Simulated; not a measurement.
**H₄NOPSi: single points with varied inputs**

How do the results and run time of H₄NOPSi respond when the settings are drawn wide?

Computed with an electronic-structure code, Gaussian basis. Level: the settings change from run to run.

## (1) The relaxed structure

An earlier PBE0-D4 in a triple-zeta def2 set relaxation fixed the geometry.

8 atoms, charge 0, spin multiplicity 1.

Atoms are counted from 1 here; the program's logs count them from 0.

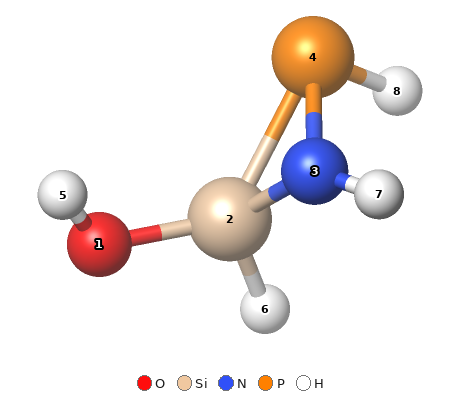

The structure; oxygen red, silicon light orange, nitrogen blue, phosphorus orange, hydrogen white; atoms are numbered from 1 in the order of the file.

## (2) r2SCANh/def2-mTZVPP

Options: multiplicity 3, a grid of angular degree 11, a point charge of 2.00 e beside it, D4 dispersion.

File in.yaml:

```yaml
crystal:
  periodic: [false, false, false]
  atoms:
    - {symbol: O, position_ang: [-0.397679, 1.835471, -0.764002]}
    - {symbol: Si, position_ang: [0.097763, 0.582379, 0.155840]}
    - {symbol: N, position_ang: [0.436880, -0.907485, -0.557519]}
    - {symbol: P, position_ang: [-0.959278, -1.307487, 0.483650]}
    - {symbol: H, position_ang: [-0.980491, 1.634935, -1.499498]}
    - {symbol: H, position_ang: [1.003083, 1.168665, 1.160182]}
    - {symbol: H, position_ang: [1.202639, -1.519118, -0.781930]}
    - {symbol: H, position_ang: [-0.310715, -1.544462, 1.747577]}
basis:
  gaussian: {orbitals: def2-mTZVPP, final_grid: {core_spheres: 5, valence_spheres: 4, degree: 11}, point_charges: [{charge: 2.00, position_ang: [5.230, -0.412, 0.910]}]}
magnetization: {spin_polarized: true, initial_magnetization: 2}
hamiltonian: {xc: {name: r2SCANh}, dispersion: d4}
output: {forces: true}
```

Started as:

```sh
$ dft run in.yaml --threads 2 --pin off --events-out ev --progress --plain --max-ram 4352MiB
```

Output:

```text
Functional definition: r2SCANh
  name "r2SCANh"
  cite "Bursch, Neugebauer, Ehlert & Grimme, J. Chem. Phys. 156, 134105 (2022) doi:10.1063/5.0086040"
  cite "Furness, Kaplan, Ning, Perdew & Sun, J. Phys. Chem. Lett. 11, 8208 (2020) doi:10.1021/acs.jpclett.0c02405"
  cite "Furness, Kaplan, Ning, Perdew & Sun, J. Phys. Chem. Lett. 11, 9248 (2020) doi:10.1021/acs.jpclett.0c03077"
  parent r2scan
  parameter a = 0.1
  parameter k0 = 0.174
  parameter k1 = 0.065
  parameter a1 = 4.9479
  exchange = (1 - a)*r2scan_x(k0 = k0, k1 = k1, a1 = a1) + a*exact_x
  correlation = r2scan_c
1028 factors; their error is unknown
mean field evaluation 1: about -20751.0443 eV, gradient 5.7e1 eV
mean field evaluation 2: about -20693.4316 eV, gradient 1.1e2 eV
mean field evaluation 4: about -20761.9701 eV, gradient 1.6e1 eV
mean field evaluation 8: about -20763.6531 eV, gradient 5.3e-1 eV
mean field evaluation 16: about -20763.7561 eV, gradient 2.2e-2 eV
mean field evaluation 32: about -20763.7561 eV, gradient 2.5e-5 eV
mean field -20763.75611695 eV, -763.0539631185 hartree, gradient 6.5e-6 eV, S^2 2.015158; 5 other end points of the search recorded, 0 dependent functions left out
the calculation of the forces begins
reference -20763.75612811 eV, -763.0539635286 hartree; 25, 23 occupied and 97, 99 virtual orbitals, 1028 factors
Total energy: -20763.80174373 eV, -763.0556398719 hartree
Atom 0 at    -0.397679     1.835471    -0.764002 Å, force     0.679657     0.091284     0.024429 eV/Å
Atom 1 at     0.097763     0.582379     0.155840 Å, force    -0.742078     3.148300    -0.464531 eV/Å
Atom 2 at     0.436880    -0.907485    -0.557519 Å, force     0.340921    -0.457875    -0.835436 eV/Å
Atom 3 at    -0.959278    -1.307487     0.483650 Å, force    -0.744552    -2.114655     1.569933 eV/Å
Atom 4 at    -0.980491     1.634935    -1.499498 Å, force    -0.209939     0.115537    -0.208719 eV/Å
Atom 5 at     1.003083     1.168665     1.160182 Å, force     0.947812     0.256102     0.095787 eV/Å
Atom 6 at     1.202639    -1.519118    -0.781930 Å, force     0.469533    -0.261433     0.040157 eV/Å
Atom 7 at    -0.310715    -1.544462     1.747577 Å, force    -0.647664    -0.849235    -0.249296 eV/Å
Dipole moment:    -0.316209    -0.146046    -0.232037 e Å
```

Run time: 9 s. Hardware: 2 threads of Arm Neoverse V1, shared host; peak memory 0.38 GiB.

Largest force 3.268 eV/Å, dipole 2.01 D, ⟨S²⟩ 2.015.

## (3) PBE-QIDH/aug-cc-pVTZ

in.yaml, as its differences from that of step 2:

```diff
@@ -12,5 +12,4 @@
 basis:
-  gaussian: {orbitals: def2-mTZVPP, final_grid: {core_spheres: 5, valence_spheres: 4, degree: 11}, point_charges: [{charge: 2.00, position_ang: [5.230, -0.412, 0.910]}]}
-magnetization: {spin_polarized: true, initial_magnetization: 2}
-hamiltonian: {xc: {name: r2SCANh}, dispersion: d4}
+  gaussian: {orbitals: aug-cc-pVTZ}
+hamiltonian: {xc: {name: PBE-QIDH}}
 output: {forces: true}
```

Launched as before.

Output:

```text
Functional definition: PBE-QIDH
  name "PBE-QIDH"
  cite "Brémond, Sancho-García, Pérez-Jiménez & Adamo, J. Chem. Phys. 141, 031101 (2014) doi:10.1063/1.4890314"
  cite "Perdew, Burke & Ernzerhof, Phys. Rev. Lett. 77, 3865 (1996) doi:10.1103/PhysRevLett.77.3865"
  parameter a = 3^(-1/3)
  parameter c = 1/3
  exchange = (1 - a)*pbe_x + a*exact_x
  correlation = (1 - c)*pbe_c + c*(mp2_os + mp2_ss)
1614 factors; integrals over basis functions are off by at most 8.2e-4 eV
mean field evaluation 1: about -20742.4336 eV, gradient 5.8e1 eV
mean field evaluation 2: about -20742.6172 eV, gradient 5.8e1 eV
mean field evaluation 4: about -20748.5420 eV, gradient 4.0e0 eV
mean field evaluation 8: about -20748.5949 eV, gradient 4.2e-1 eV
mean field evaluation 16: about -20748.5955 eV, gradient 2.7e-4 eV
mean field -20748.59550896 eV, -762.4968210510 hartree, gradient 3.9e-6 eV, S^2 0.000000; 0 other end points of the search recorded, 0 dependent functions left out
12 core orbitals not correlated: weight in the atoms' cores, before any rotation towards them, 1.000 or more for the frozen orbitals, at most 0.000 for the correlated occupied ones
reference -20748.59552769 eV, -762.4968217393 hartree; 12, 12 occupied and 260, 260 virtual orbitals, 1614 factors
second order -22.50529719 eV of doubles, -0.00000000 eV of singles
the calculation of the forces begins
Total energy: -20756.09729342 eV, -762.7725065450 hartree
Atom 0 at    -0.397679     1.835471    -0.764002 Å, force    -0.193365    -0.030195    -0.237041 eV/Å
Atom 1 at     0.097763     0.582379     0.155840 Å, force     0.092581     0.092020     0.126178 eV/Å
Atom 2 at     0.436880    -0.907485    -0.557519 Å, force     0.190853    -0.171237    -0.122959 eV/Å
Atom 3 at    -0.959278    -1.307487     0.483650 Å, force     0.029823    -0.032966     0.170387 eV/Å
Atom 4 at    -0.980491     1.634935    -1.499498 Å, force     0.168727     0.052875     0.215609 eV/Å
Atom 5 at     1.003083     1.168665     1.160182 Å, force    -0.075178    -0.047242    -0.062493 eV/Å
Atom 6 at     1.202639    -1.519118    -0.781930 Å, force    -0.150232     0.108738     0.061946 eV/Å
Atom 7 at    -0.310715    -1.544462     1.747577 Å, force    -0.063210     0.028007    -0.151627 eV/Å
Dipole moment:     0.174666    -0.025475    -0.091757 e Å
```

Run time: 36 s. Hardware: 2 threads of Arm Neoverse V1, shared host; peak memory 1.1 GiB.

Largest force 0.307 eV/Å, dipole 0.96 D.

## (4) r2SCAN50/aug-cc-pVTZ

Options: multiplicity 3, finite nuclei, D3(BJ) with three-body dispersion, high accuracy.

in.yaml, as its differences from that of step 3:

```diff
@@ -12,4 +12,5 @@
 basis:
-  gaussian: {orbitals: aug-cc-pVTZ}
-hamiltonian: {xc: {name: PBE-QIDH}}
-output: {forces: true}
+  gaussian: {orbitals: aug-cc-pVTZ, nuclear_model: gaussian}
+magnetization: {spin_polarized: true, initial_magnetization: 2}
+hamiltonian: {xc: {name: r2SCAN50}, dispersion: d3bjatm}
+accuracy: high
```

Launched as before.

Output:

```text
Functional definition: r2SCAN50
  name "r2SCAN50"
  cite "Bursch, Neugebauer, Ehlert & Grimme, J. Chem. Phys. 156, 134105 (2022) doi:10.1063/5.0086040"
  cite "Furness, Kaplan, Ning, Perdew & Sun, J. Phys. Chem. Lett. 11, 8208 (2020) doi:10.1021/acs.jpclett.0c02405"
  cite "Furness, Kaplan, Ning, Perdew & Sun, J. Phys. Chem. Lett. 11, 9248 (2020) doi:10.1021/acs.jpclett.0c03077"
  parent r2scan
  parameter a = 0.5
  parameter k0 = 0.174
  parameter k1 = 0.065
  parameter a1 = 4.9479
  exchange = (1 - a)*r2scan_x(k0 = k0, k1 = k1, a1 = a1) + a*exact_x
  correlation = r2scan_c
4341 factors; integrals over basis functions are off by at most 3.2e-9 eV
mean field evaluation 1: about -20754.4686 eV, gradient 4.7e1 eV
mean field evaluation 2: about -20746.5699 eV, gradient 6.2e1 eV
mean field evaluation 4: about -20762.8685 eV, gradient 4.4e0 eV
mean field evaluation 8: about -20763.1537 eV, gradient 5.2e-1 eV
mean field evaluation 16: about -20763.1836 eV, gradient 8.1e-2 eV
mean field evaluation 32: about -20763.1848 eV, gradient 2.8e-4 eV
mean field evaluation 64: about -20762.3461 eV, gradient 4.3e0 eV
mean field -20763.18478960 eV, -763.0329672258 hartree, gradient 5.3e-8 eV, S^2 2.023345; 4 other end points of the search recorded, 0 dependent functions left out
reference -20763.18479681 eV, -763.0329674908 hartree; 25, 23 occupied and 259, 261 virtual orbitals, 4341 factors
Total energy: -20763.25029545 eV, -763.0353745212 hartree
```

Wall time 2.9 min (2 threads of Arm Neoverse V1, shared host); peak memory 2.9 GiB.

⟨S²⟩ 2.023.

## (5) LC-wPBE/6-31G

Set apart from the defaults: multiplicity 3, atoms shaken by 0.03 Å.

File in.yaml:

```yaml
crystal:
  periodic: [false, false, false]
  atoms:
    - {symbol: O, position_ang: [-0.418593, 1.852651, -0.800526]}
    - {symbol: Si, position_ang: [0.090780, 0.572712, 0.161765]}
    - {symbol: N, position_ang: [0.363958, -0.849086, -0.562612]}
    - {symbol: P, position_ang: [-0.930918, -1.313287, 0.556183]}
    - {symbol: H, position_ang: [-0.949738, 1.622331, -1.524060]}
    - {symbol: H, position_ang: [0.987317, 1.134821, 1.116230]}
    - {symbol: H, position_ang: [1.198614, -1.509580, -0.765954]}
    - {symbol: H, position_ang: [-0.295223, -1.566247, 1.729709]}
basis:
  gaussian: {orbitals: 6-31G}
magnetization: {spin_polarized: true, initial_magnetization: 2}
hamiltonian: {xc: {name: LC-wPBE}}
```

The command is unchanged.

Output:

```text
Functional definition: LC-wPBE
  name "LC-wPBE"
  cite "Vydrov & Scuseria, J. Chem. Phys. 125, 234109 (2006) doi:10.1063/1.2409292"
  cite "Heyd & Scuseria, J. Chem. Phys. 120, 7274 (2004) doi:10.1063/1.1668634"
  cite "Ernzerhof & Perdew, J. Chem. Phys. 109, 3313 (1998) doi:10.1063/1.476928"
  cite "Perdew, Burke & Ernzerhof, Phys. Rev. Lett. 77, 3865 (1996) doi:10.1103/PhysRevLett.77.3865"
  parent pbe
  parameter omega = 0.4/bohr
  exchange = pbe_x_sr(omega) + exact_x_lr(omega)
  correlation = pbe_c
615 factors; integrals over basis functions are off by at most 2.9e-4 eV
290 factors; integrals over basis functions are off by at most 1.3e-5 eV
mean field evaluation 1: about -20744.3341 eV, gradient 4.1e1 eV
mean field evaluation 2: about -20742.7091 eV, gradient 4.7e1 eV
mean field evaluation 4: about -20751.2543 eV, gradient 9.0e-1 eV
mean field evaluation 8: about -20751.3054 eV, gradient 3.4e-1 eV
mean field evaluation 16: about -20751.3162 eV, gradient 8.9e-3 eV
mean field evaluation 32: about -20750.8445 eV, gradient 2.1e0 eV
mean field -20751.31619474 eV, -762.5968044093 hartree, gradient 1.3e-5 eV, S^2 2.008607; 2 other end points of the search recorded, 0 dependent functions left out
reference -20751.31619474 eV, -762.5968044095 hartree; 25, 23 occupied and 27, 29 virtual orbitals, 615 factors
Total energy: -20751.31619474 eV, -762.5968044095 hartree
```

Wall time 2.9 s (2 threads of Arm Neoverse V1, shared host); peak memory 0.38 GiB.

⟨S²⟩ 2.009.

[end of part 1 of 2]
